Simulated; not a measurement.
# Levels of theory for the phonons of InP (F-43m), part 2 of 3

Wanted: the same phonon run on InP (F-43m) at several levels of theory.

DFT LDA, scalar-relativistic, plane waves, PAW; PAW set soft_1 (the session's first sound run).

So far, highest optical mode at the zone centre (no LO-TO term) (cm⁻¹): step 4 (a first phonon run) 304.

The database entry behind the starting cell differs from later determinations by our own check (0.1 to 0.3 % short, probably kX units), so it need not match the best structure at ambient conditions.

In doubt: the program warns that the response may not be converged on this k-mesh (steps 6, 8, 10), which bears on the force constants and all frequencies.

### Step 6. Phonons at this level, cutoff 420 eV, k-mesh 20×20×20

Phonons at the base level, against which the other rungs are read.

File input.yaml:

```yaml
crystal:
  lattice:
    - [0.0, 2.9134907638, 2.9134907638]
    - [2.9134907638, 0.0, 2.9134907638]
    - [2.9134907638, 2.9134907638, 0.0]
  atoms:
    - { symbol: In, position: [0.0, 0.0, 0.0] }
    - { symbol: P, position: [0.25, 0.25, 0.25] }
kpoints:
  mp_grid: { grid: [20, 20, 20] }
hamiltonian:
  xc: lda
  pseudopotentials: { kind: paw, paw: { folder: soft_1 }, xc_functional: pbe }
scf:
  occupations: { method: fixed }
output:
  eigenvalues: true
phonons:
  method: dfpt
  dielectric: true
  rigid_motions: translations
  raman: true
```

Started as:

```console
$ dft run input.yaml --threads 4 --pin off --max-ram 16384MiB --backend cpu --events-out ev --progress --plain --runs-dir out
```

Numbers of over 12 decimals in the logs are rounded to 6 here.

The log of the run:

```text
[...]
Crystal: 2 atoms, lattice volume = 49.462 Å³
Basis set: ecut = 420 eV, 941 PW (Γ), exchange–correlation on 60×60×60 points (8 copies of the dense FFT grid, shifted against one another)
Bands: 13, of which v1, the nominal top of the filled ones, is band 9 counted from 1 (8 counted from 0)
Symmetry: 24 space group operations
k-points: 1166 of 8000 (irreducible under 4 space group operations, time reversal used)
[...]
SCF iter   1: F=—  HF=-6183.863568 eV  |F-HF|=—  |Δ(HF+E_count)|=         —  Δρ=3.30e-2  dr2=7.93e-1  ethr=3.10e-3  ⟨swp⟩=5.0  Hψ=80882  notcnv=0  defer=2208
[...]
SCF iter   8: F=-6183.604890 eV  HF=-6183.604890 eV  |F-HF|=7.28e-12  |Δ(HF+E_count)|=  6.69e-10  Δρ=1.35e-7  dr2=1.35e-11  ethr=1.00e-12  ⟨swp⟩=10.6  Hψ=114929  notcnv=0
SCF 1 converged in 8 iterations: F = -6183.604890 eV  dr2 = 1.35e-11
[...]
Bands: 10, of which v1, the nominal top of the filled ones, is band 9 counted from 1 (8 counted from 0)
k-points: 1012
[...]
Eigensolver: Dense (1012 Hₖ)
SCF iter   1: F=—  HF=-6183.602592 eV  |F-HF|=—  |Δ(HF+E_count)|=         —  Δρ=6.42e-5  dr2=3.85e-7  ethr=1.00e-1
[...]
SCF iter   5: F=-6183.602592 eV  HF=-6183.602592 eV  |F-HF|=5.46e-12  |Δ(HF+E_count)|=  8.00e-11  Δρ=1.83e-7  dr2=1.33e-11  ethr=1.39e-12
SCF 1 converged in 5 iterations: F = -6183.602592 eV  dr2 = 1.33e-11
[...]
SCF converged after 8 iterations
Free energy (F): -6183.604890 eV
[...]
Internal energy: -6183.604890 eV  (E = F + TS)
E sigma→0 (E₀):  -6183.604890 eV
Fermi energy:    6.998178 eV
[...]
--- Band table (eV; the first three rows and the last of 1166) ---
  k-point 0: bands = [... 5 lower, -4.6804, 6.9982, 6.9982, 6.9982, 7.5732, 10.9565, 10.9565, 10.9565]
  k-point 1: bands = [... 5 lower, -4.6504, 6.5149, 6.9632, 6.9632, 7.9614, 10.9601, 11.0086, 11.0086]
  k-point 2: bands = [... 5 lower, -4.5613, 5.7763, 6.8665, 6.8665, 8.3969, 11.0254, 11.1505, 11.1505]
  k-point 1165: bands = [... 5 lower, -2.0901, 1.1991, 3.9204, 3.9445, 11.1799, 11.3334, 12.4454, 13.0425]
[...]
ASR residual: 1.198e-4 → 0.000e0 eV/Å²; symmetrization residual: 4.984e-6 eV/Å²
  ASR residual per site (eV/Å²): 3.55e-5 1.20e-4
  Γ frequencies (cm⁻¹): 0.00 0.00 0.00 303.62 303.62 303.62
  ε∞ (high-frequency dielectric tensor):
       11.644539     0.000000     0.000000
        0.000000    11.644539     0.000000
        0.000000     0.000000    11.644539
  ε⁰ (static dielectric tensor: ions relaxed, cell fixed):
       14.330977     0.000000     0.000000
        0.000000    14.330977     0.000000
        0.000000     0.000000    14.330977
  ε⁰ − ε∞ (ionic part):
        2.686437     0.000000     0.000000
        0.000000     2.686437     0.000000
        0.000000     0.000000     2.686437
[...]
Born effective charges Z* (e; rows j = field, columns β = displacement):
    site 0:
         2.46419    0.00000    0.00000
        -0.00000    2.46419    0.00000
        -0.00000    0.00000    2.46419
    site 1:
        -2.46419   -0.00000   -0.00000
         0.00000   -2.46419   -0.00000
         0.00000   -0.00000   -2.46419
  Z* charge neutrality: 7.544e-4 e pre-enforcement
[...]
optical modes at Γ without the LO–TO term, one row a degenerate level:
      ω (cm⁻¹)  modes    IR ((D/Å)²/amu)  static Raman (Å⁴/amu)  depolarisation
        303.62      3            17.2291              1341.8276           0.750
  optical modes at Γ + LO–TO along q̂ = [1.0000, 0.0000, 0.0000]:
      ω (cm⁻¹)  modes    IR ((D/Å)²/amu)  static Raman (Å⁴/amu)  depolarisation
        303.62      2            11.4860               894.5517           0.750
        336.82      1             5.7430              1215.0242           0.750
  optical modes at Γ + LO–TO along q̂ = [0.0000, 1.0000, 0.0000]:
      ω (cm⁻¹)  modes    IR ((D/Å)²/amu)  static Raman (Å⁴/amu)  depolarisation
        303.62      2            11.4860               894.5517           0.750
        336.82      1             5.7430              1215.0242           0.750
  optical modes at Γ + LO–TO along q̂ = [0.0000, 0.0000, 1.0000]:
      ω (cm⁻¹)  modes    IR ((D/Å)²/amu)  static Raman (Å⁴/amu)  depolarisation
        303.62      2            11.4860               894.5517           0.750
        336.82      1             5.7430              1215.0242           0.750
```

Elapsed: 11 min, on 4 threads of Arm Neoverse V2, shared host; peak memory 4.4 GiB; 44 min of CPU time.

The column dr2 measures how far the density is from self-consistency, as an energy; F and HF (Harris–Foulkes) agree once it is small.

This step gave:

```yaml
sum_rule_residual_before_enforcement: 1.20e-4 eV/Å²
miss_of_the_charge_sum_rule: 7.54e-4 e
estimated_error_of_the_dielectric_tensor: 0.03477
estimated_error_of_the_born_charges: 0.01422 e
```

Without the LO-TO term. Patterns of degenerate modes are one choice out of their space. Modes at Γ, with each element's share of the kinetic energy:

```tsv
mode	frequency (cm⁻¹)	symmetry	In %	P %
1	0.0	acoustic	79	21
2	0.0	acoustic	79	21
3	0.0	acoustic	79	21
4	303.6	T2	21	79
5	303.6	T2	21	79
6	303.6	T2	21	79
```

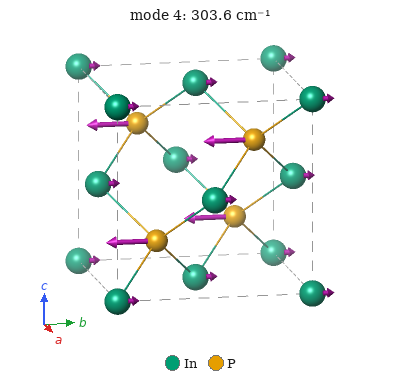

Displacement patterns of mode 4 at Γ; arrows are exaggerated. Bonds to atoms that aren't drawn are left out. Some periodic images of atoms are drawn too.

Optical modes at the zone centre, without and with the macroscopic field of the longitudinal modes; each column is sorted by frequency, so a row need not hold one and the same mode. Modes with and without the field, by row:

```tsv
rank among optical modes	no field (cm⁻¹)	q along (1, 0, 0) (cm⁻¹)
1	303.6	303.6
2	303.6	303.6
3	303.6	336.8
```

High-frequency dielectric tensor:

```
11.64  0.00  0.00
 0.00 11.64  0.00
 0.00  0.00 11.64
```

Born charge (rows field, columns displacement) (e), principal values of the symmetric part by kind of site:

```tsv
atom	atoms with these values	low	middle	high	mean
In1	1	2.46	2.46	2.46	2.46
P2	1	-2.46	-2.46	-2.46	-2.46
```

In full for P2:

```
-2.46  0.00  0.00
 0.00 -2.46  0.00
 0.00  0.00 -2.46
```

Transverse modes. Lines of the infrared spectrum (strongest = 100):

```tsv
position (cm⁻¹)	label	relative intensity
304	T2	100
```

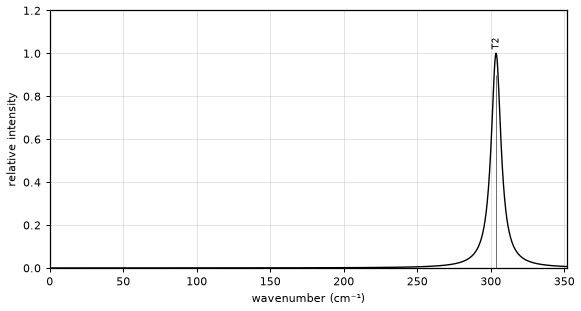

The infrared spectrum, broadened with Lorentzians of width 8 cm⁻¹; bars mark the lines.

Activity x (w_L - w)^4 (n + 1)/w, 532 nm, 300 K; the tensors are static ones, while 532 nm light lies above the computed direct gap, where resonance would change the heights; modes without the macroscopic field alone. Lines of the Raman spectrum (strongest = 100):

```tsv
position (cm⁻¹)	label	relative intensity
304	T2	100
```

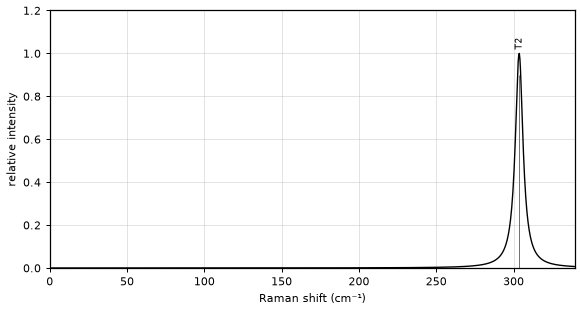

The Raman spectrum, broadened with Lorentzians of width 6 cm⁻¹; bars mark the lines.

The highest optical mode at Γ without the field is now 303.6 cm⁻¹, -0.0 cm⁻¹ against the first mesh.

The log warns of the k mesh: “the force constants stand on the 20×20×20 k-mesh, whose period is 11.28 times the interband length at k = (0.0000, 0.0000, 0.0000), direct gap 0.575 eV, under 14: take them and everything formed from them as unconverged”.

### Step 7. Relaxation at the next level, cutoff 420 eV, k-mesh 20×20×20

PBE is the common GGA; it tends to give cells a little large. The cell is relaxed at this level first, starting from the base cell; the level goes from LDA, PAW; PAW set soft_1 to PBE, PAW; PAW set soft_1.

This step: DFT PBE, scalar-relativistic, plane waves, PAW; PAW set soft_1.

input.yaml, the sections that differ from step 6:

```yaml
hamiltonian:
  xc: pbe
  pseudopotentials: { kind: paw, paw: { folder: soft_1 } }
output:
  forces: true
  stress: true
  eigenvalues: true
relax:
  adjacent_minimum: "off"
  f_tol: 0.001
  max_steps: 60
  cell: { stress_tol: 0.01 }
# crystal, kpoints, scf: as in step 6
# phonons: removed
```

The log of the run:

```text
[...]
Crystal: 2 atoms, lattice volume = 49.462 Å³
Basis set: ecut = 420 eV, 941 PW (Γ), exchange–correlation on 60×60×60 points (8 copies of the dense FFT grid, shifted against one another)
Bands: 13, of which v1, the nominal top of the filled ones, is band 9 counted from 1 (8 counted from 0)
Symmetry: 24 space group operations
[...]
k-points: 256 of 8000 (time reversal used)
[...]
k-point 255: bands = [... 5 lower, -2.5541, 1.0097, 3.6602, 3.7157, 10.5813, 10.6923, 11.8493, 12.6127]
--- Relaxed structure (4 steps of the walk, 4 accepted, 1 SCFs on fresh bases) ---
[...]
cell:  # Å, volume = 52.9261 Å³
    - [0, 2.979979, 2.979979]
    - [2.979979, 0, 2.979979]
    - [2.979979, 2.979979, 0]
  atoms:
    - { symbol: In, position: [0, 0, 0] }
    - { symbol: P, position: [0.25, 0.25, 0.25] }
[key lines of the parts left out:]
SCF converged after 7 iterations
Free energy (F): -6354.076963 eV
Fermi energy:    6.406713 eV
P = ⅓ Tr σ = -0.0003 GPa (-0.003 kbar)
```

It took 23 s on 4 threads; peak memory 0.5 GiB.

Step by step:

```tsv
step	energy less that of the first step (eV)	largest force component (eV/Å)	pressure (GPa)	volume (Å³)
1	0.0000	0.0000	4.71	49.46
2	-0.0470	0.0000	-0.36	53.25
3	-0.0474	0.0000	-0.04	52.96
4	-0.0474	0.0000	0.00	52.93
5*	-0.0478	0.0000	0.00	52.93
```

Relaxation steps marked * repeat the geometry before them on a plane-wave basis chosen anew for their cell, so energy and pressure can jump there.

The run keeps the 24 symmetry operations that it works with, so distortions that break them were not tested.

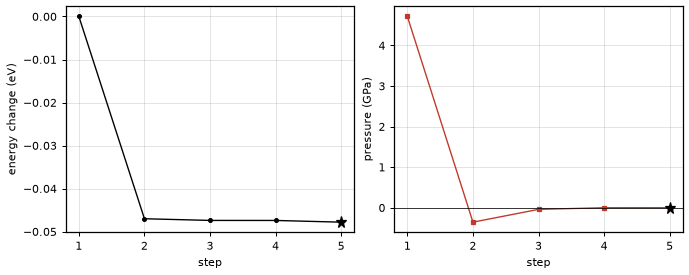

Energy and pressure along the relaxation. Stars mark steps on a basis chosen anew.

```tsv
conventional cell, symmetrised	before	after	change
a (Å)	5.827	5.960	+2.3 %
b (Å)	5.827	5.960	+2.3 %
c (Å)	5.827	5.960	+2.3 %
volume (Å³/atom)	24.73	26.46	+7.0 %
```

The relaxed structure:

```xyz
2
Lattice="0.0000 2.9800 2.9800 2.9800 0.0000 2.9800 2.9800 2.9800 0.0000" Properties=species:S:1:pos:R:3 pbc="T T T"
In    0.0000    0.0000    0.0000
P     1.4900    1.4900    1.4900
```

Numbers from this step:

| Item | Value |
| --- | --- |
| pressure | -3.48e-4 GPa |
| gap on the k-mesh | 0.4402 eV |
| volume per atom | 26.46 Å³ |
| direct gap on mesh | 0.4402 eV |

The volume is 26.46 Å³/atom, +7.0 % against the base level.

The cell grew by 7.0 % in volume.

### Step 8. Phonons at this level, cutoff 420 eV, k-mesh 20×20×20 (run 2)

Phonons at this level's own cell.

input.yaml, the sections that differ from step 7:

```yaml
crystal:
  lattice:
    - [0.0, 2.9799790871, 2.9799790871]
    - [2.9799790871, 0.0, 2.9799790871]
    - [2.9799790871, 2.9799790871, 0.0]
  atoms:
    - { symbol: In, position: [0.0, 0.0, 0.0] }
    - { symbol: P, position: [0.25, 0.25, 0.25] }
output:
  eigenvalues: true
phonons:
  method: dfpt
  dielectric: true
  rigid_motions: translations
# kpoints, hamiltonian, scf: as in step 7
# relax: removed
```

The log of the run:

```text
[...]
Crystal: 2 atoms, lattice volume = 52.926 Å³
Basis set: ecut = 420 eV, 1037 PW (Γ), exchange–correlation on 60×60×60 points (8 copies of the dense FFT grid, shifted against one another)
Bands: 13, of which v1, the nominal top of the filled ones, is band 9 counted from 1 (8 counted from 0)
Symmetry: 24 space group operations
k-points: 1166 of 8000 (irreducible under 4 space group operations, time reversal used)
[...]
optical modes at Γ + LO–TO along q̂ = [1.0000, 0.0000, 0.0000]:
      ω (cm⁻¹)  modes    IR ((D/Å)²/amu)
[...]
optical modes at Γ + LO–TO along q̂ = [0.0000, 1.0000, 0.0000]:
      ω (cm⁻¹)  modes    IR ((D/Å)²/amu)
        284.08      2            12.8322
        320.10      1             6.4161
  optical modes at Γ + LO–TO along q̂ = [0.0000, 0.0000, 1.0000]:
      ω (cm⁻¹)  modes    IR ((D/Å)²/amu)
        284.08      2            12.8322
        320.10      1             6.4161
[key lines of the parts left out:]
SCF converged after 8 iterations
Free energy (F): -6354.076963 eV
Fermi energy:    6.406708 eV
```

The job ended after 2.5 min (4 threads; peak memory 3 GiB).

The highest optical mode at the zone centre (no LO-TO term) is 284.1 cm⁻¹, -19.5 cm⁻¹ against the base run, at a volume +7.0 % from the base.

The log warns of the k mesh: “the force constants stand on the 20×20×20 k-mesh, whose period is 10.48 times the interband length at k = (0.0000, 0.0000, 0.0000), direct gap 0.440 eV, under 14: take them and everything formed from them as unconverged”.

### Step 9. Relaxation at the next level, cutoff 420 eV, k-mesh 20×20×20 (run 2)

PBE is the common GGA; it tends to give cells a little large. A dispersion correction is added, which pulls weakly bound parts together and so changes the cell and the soft modes. The cell is relaxed at this level first, starting from the base cell; the level goes from LDA, PAW; PAW set soft_1 to PBE+D3(BJ), PAW; PAW set soft_1. More than one thing changes, so a shift can't be laid on one alone.

This step: DFT PBE+D3(BJ), scalar-relativistic, plane waves, PAW; PAW set soft_1.

File input.yaml:

```yaml
crystal:
  lattice:
    - [0.0, 2.9134907638, 2.9134907638]
    - [2.9134907638, 0.0, 2.9134907638]
    - [2.9134907638, 2.9134907638, 0.0]
  atoms:
    - { symbol: In, position: [0.0, 0.0, 0.0] }
    - { symbol: P, position: [0.25, 0.25, 0.25] }
kpoints:
  mp_grid: { grid: [20, 20, 20] }
hamiltonian:
  xc: pbe
  dispersion: d3bj
  pseudopotentials: { kind: paw, paw: { folder: soft_1 } }
scf:
  occupations: { method: fixed }
output:
  forces: true
  stress: true
  eigenvalues: true
relax:
  adjacent_minimum: "off"
  f_tol: 0.001
  max_steps: 60
  cell: { stress_tol: 0.01 }
```

The log of the run:

```text
[...]
Crystal: 2 atoms, lattice volume = 49.462 Å³
Basis set: ecut = 420 eV, 941 PW (Γ), exchange–correlation on 60×60×60 points (8 copies of the dense FFT grid, shifted against one another)
Bands: 13, of which v1, the nominal top of the filled ones, is band 9 counted from 1 (8 counted from 0)
Symmetry: 24 space group operations
[...]
k-points: 256 of 8000 (time reversal used)
[...]
k-point 255: bands = [... 5 lower, -2.2106, 1.2879, 3.9347, 3.9812, 11.1049, 11.1267, 12.3435, 13.0213]
--- Relaxed structure (4 steps of the walk, 4 accepted, 1 SCFs on fresh bases) ---
[...]
cell:  # Å, volume = 51.1925 Å³
    - [0, 2.947081, 2.947081]
    - [2.947081, 0, 2.947081]
    - [2.947081, 2.947081, 0]
  atoms:
    - { symbol: In, position: [0, 0, 0] }
    - { symbol: P, position: [0.25, 0.25, 0.25] }
[key lines of the parts left out:]
SCF converged after 6 iterations
Free energy (F): -6354.681573 eV
Fermi energy:    6.815052 eV
P = ⅓ Tr σ = 0.0007 GPa (0.007 kbar)
```

Elapsed: 23 s, on 4 threads; peak memory 0.5 GiB; 89 s of CPU time.

Relaxation path:

```tsv
step	energy less that of the first step (eV)	largest force component (eV/Å)	pressure (GPa)	volume (Å³)
1	0.0000	0.0000	2.43	49.46
2	-0.0123	0.0000	-0.24	51.39
3	-0.0125	0.0000	-0.01	51.20
4	-0.0125	0.0000	0.00	51.19
5*	-0.0127	0.0000	0.00	51.19
```

Relaxation steps marked * repeat the geometry before them on a plane-wave basis chosen anew for their cell, so energy and pressure can jump there.

The run keeps the 24 symmetry operations that it works with, so distortions that break them were not tested.

```tsv
conventional cell, symmetrised	before	after	change
a (Å)	5.827	5.894	+1.2 %
b (Å)	5.827	5.894	+1.2 %
c (Å)	5.827	5.894	+1.2 %
volume (Å³/atom)	24.73	25.60	+3.5 %
```

The relaxed structure:

```xyz
2
Lattice="0.0000 2.9471 2.9471 2.9471 0.0000 2.9471 2.9471 2.9471 0.0000" Properties=species:S:1:pos:R:3 pbc="T T T"
In    0.0000    0.0000    0.0000
P     1.4735    1.4735    1.4735
```

The volume is 25.60 Å³/atom, +3.5 % against the base level.

The cell grew by 3.5 % in volume.

### Step 10. Phonons at this level, cutoff 420 eV, k-mesh 20×20×20 (run 3)

Phonons at this level's own cell.

input.yaml, the sections that differ from step 9:

```yaml
crystal:
  lattice:
    - [0.0, 2.9470811851, 2.9470811851]
    - [2.9470811851, 0.0, 2.9470811851]
    - [2.9470811851, 2.9470811851, 0.0]
  atoms:
    - { symbol: In, position: [0.0, 0.0, 0.0] }
    - { symbol: P, position: [0.25, 0.25, 0.25] }
output:
  eigenvalues: true
phonons:
  method: dfpt
  dielectric: true
  rigid_motions: translations
# kpoints, hamiltonian, scf: as in step 9
# relax: removed
```

The log of the run:

```text
[...]
Crystal: 2 atoms, lattice volume = 51.192 Å³
Basis set: ecut = 420 eV, 965 PW (Γ), exchange–correlation on 60×60×60 points (8 copies of the dense FFT grid, shifted against one another)
Bands: 13, of which v1, the nominal top of the filled ones, is band 9 counted from 1 (8 counted from 0)
Symmetry: 24 space group operations
k-points: 1166 of 8000 (irreducible under 4 space group operations, time reversal used)
[...]
optical modes at Γ + LO–TO along q̂ = [1.0000, 0.0000, 0.0000]:
      ω (cm⁻¹)  modes    IR ((D/Å)²/amu)
[...]
optical modes at Γ + LO–TO along q̂ = [0.0000, 1.0000, 0.0000]:
      ω (cm⁻¹)  modes    IR ((D/Å)²/amu)
        296.56      2            12.3336
        333.04      1             6.1668
  optical modes at Γ + LO–TO along q̂ = [0.0000, 0.0000, 1.0000]:
      ω (cm⁻¹)  modes    IR ((D/Å)²/amu)
        296.56      2            12.3336
        333.04      1             6.1668
[key lines of the parts left out:]
SCF converged after 8 iterations
Free energy (F): -6354.681573 eV
Fermi energy:    6.815047 eV
```

Wall time 2.4 min (4 threads); peak memory 3.1 GiB.

The highest optical mode at the zone centre (no LO-TO term) is 296.6 cm⁻¹, -7.1 cm⁻¹ against the base run, at a volume +3.5 % from the base.

The log warns of the k mesh: “the force constants stand on the 20×20×20 k-mesh, whose period is 11.65 times the interband length at k = (0.0000, 0.0000, 0.0000), direct gap 0.622 eV, under 14: take them and everything formed from them as unconverged”.

(Continued in part 3 of 3.)

[Logs are printed without paths, hosts, clocks, repeated set-up lines and the standing remarks that a program may print on its own settings, such as how far it seeks lower states.]

[Hosts, paths, dates, database ids (printed as entryN), source tags and the programs' standing remarks are cut or masked in the printed files.]
